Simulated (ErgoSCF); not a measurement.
# H2S (hydrogen sulfide): SVWN5/cc-pVDZ

Aim: the vertical singlet–triplet gap of H2S (hydrogen sulfide) at SVWN5/cc-pVDZ, from 2 runs. 

Program for the calculation: ErgoSCF 3.8.

2 further runs of the same task are left out: 1 that didn't finish, 1 set aside as unsound or not needed.

**Experimental background.**

NIST CCCBDB quotes, for the gas: dipole moment 0.97 D.

The runs below are set against these values where they give the same quantity.

**1. The structure to begin with**

H2S has 3 atoms, charge 0, and is taken as a singlet. SMILES: `S`. The coordinates come from a PBE0-D4/def2-TZVP relaxation.

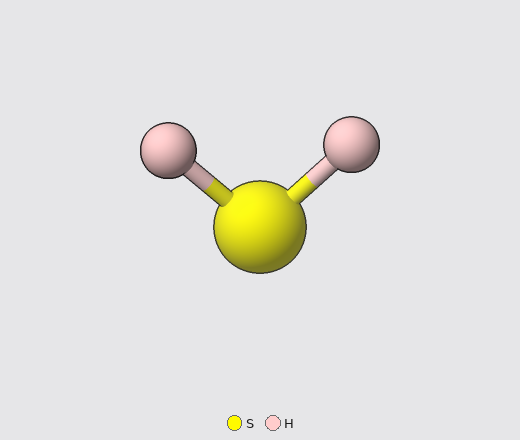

The structure, seen from a chosen angle (sulfur yellow, hydrogen pink).

**2. The energy at SVWN5/cc-pVDZ**

run.inp reads:

```
# H2S
set_nthreads(1)
basis = "cc-pVDZ"
charge = 0
scf.max_number_of_iterations = 80
spin_polarization = 0
tmpdir = "."
scf.output_mulliken_pop = 1
scf.use_diagonalization = 1
molecule_inline
S  0.93635929 -0.53025715 0.46090420
H  0.18500419 1.88537975 0.30689152
H  -1.12136348 -1.35512260 -0.76779572
EOF
run "SVWN5"
```

The basis set cc-pVDZ is read from a file made from the Basis Set Exchange's data (not shown).

Command:

```
ergo run.inp
```

What it wrote:

```text
[...]
INSC SCF_general constructor, number of basis functions: 28
[...]
INSC Energy   1 =       -191.73088260091
[...]
INDE E_LUMO =         -0.00160688240
[...]
INSC Energy  13 =       -397.99182153763  ( diff     -0.000000000000512 )
[...]
RESC CONVERGED after  13 iterations.
RESC FINAL ENERGY:       -397.99182153763
[...]
INSC SCF: dipole_moment_x [atomic units] =      -0.42434246
INSC SCF: dipole_moment_y [atomic units] =       0.24032465
INSC SCF: dipole_moment_z [atomic units] =      -0.20887130
[...]
```

It took 3 s on 1 thread of Arm Neoverse N1, shared host; peak memory 0.26 GiB.

**3. The triplet, same level**

input.ego reads:

```
set_nthreads(1)
molecule_inline
S    0.93635929  -0.53025715   0.46090420
H    0.18500419   1.88537975   0.30689152
H   -1.12136348  -1.35512260  -0.76779572
EOF
scf.use_diagonalization = 1
scf.max_number_of_iterations = 80
scf.output_mulliken_pop = 1
basis = "cc-pVDZ"
tmpdir = "."
spin_polarization = 2
run "SVWN5"
```

The basis set cc-pVDZ is read from a file made from the Basis Set Exchange's data (not shown).

Command:

```
ergo input.ego
```

What it wrote:

```text
[...]
INSC SCF_general constructor, number of basis functions: 28
[...]
INSC Energy   1 =       -191.75360408838
[...]
INDE E_LUMO =         -0.25200554030
[...]
INSC Energy  31 =       -397.77009271969  ( diff     -0.000000000018588 )
[...]
RESC CONVERGED after  31 iterations.
RESC FINAL ENERGY:       -397.77009271969
RESC FINAL <S2> =          2.00101360293
[...]
INSC SCF: dipole_moment_x [atomic units] =       0.02763119
INSC SCF: dipole_moment_y [atomic units] =      -0.01497561
INSC SCF: dipole_moment_z [atomic units] =       0.01367348
[...]
```

Wall time 7.2 s (1 thread of Arm Neoverse N1, shared host); peak memory 0.26 GiB.

**4. Outcome**

At SVWN5/cc-pVDZ:

| quantity | value |
| --- | --- |
| singlet: total energy | -397.99182 Eh |
| singlet: dipole moment | 1.35 D |
| triplet: total energy | -397.77009 Eh |
| triplet: dipole moment | 0.09 D |
| triplet: ⟨S²⟩ | 2.001 |
| vertical energy of the triplet above the singlet | 6.034 eV |

What this shows: At this shape the triplet lies 6.03 eV (139 kcal/mol) above the singlet. Mulliken charges (singlet) run from -0.23 on S1 to +0.11 on H3. At SVWN5/cc-pVDZ: The measured dipole moment is 0.97 D (NIST CCCBDB); the computed value is 0.38 D (39 %) too high.
